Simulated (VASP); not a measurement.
# Electronic density of states of EuAl₂Ga₂, spin by spin

EuAl₂Ga₂ in the tetragonal space group I4/mmm; a = 4.259 Å and c = 10.933 Å. A PBEsol+U calculation with U = 5 eV on Eu f in VASP (8 × 8 × 8 k-points). The cell was relaxed with PBEsol+U. Zero is the Fermi level. The minority spin is drawn downwards.

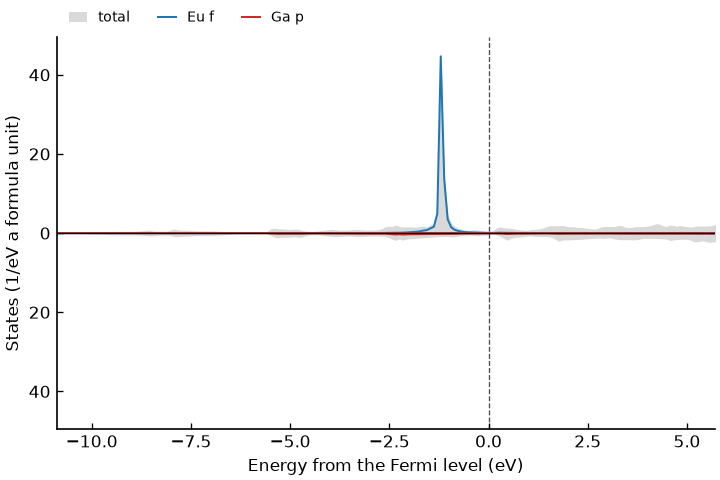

The majority spin holds 7.01 more electrons a formula unit than the minority spin, so the spin moment is 7.01 μB. At the Fermi level the majority spin has 0.45 and the minority spin 0.41 states per eV and formula unit. Of the few simple magnetic orders tried, parallel moments have the lowest energy. That alone doesn't make EuAl₂Ga₂ a ferromagnet, since spirals and orders with longer periods weren't among them. The curves by orbital count only what lies inside spheres round the atoms.

Cost of the run (VASP, SCF and DOS, PBEsol+U, spin-polarised, EuAl2Ga2, 5 atoms, k-mesh 8×8×8, cutoff 450 eV): 84 s of wall time on 8 MPI ranks of Intel Xeon Platinum 8488C (Sapphire Rapids), shared host.
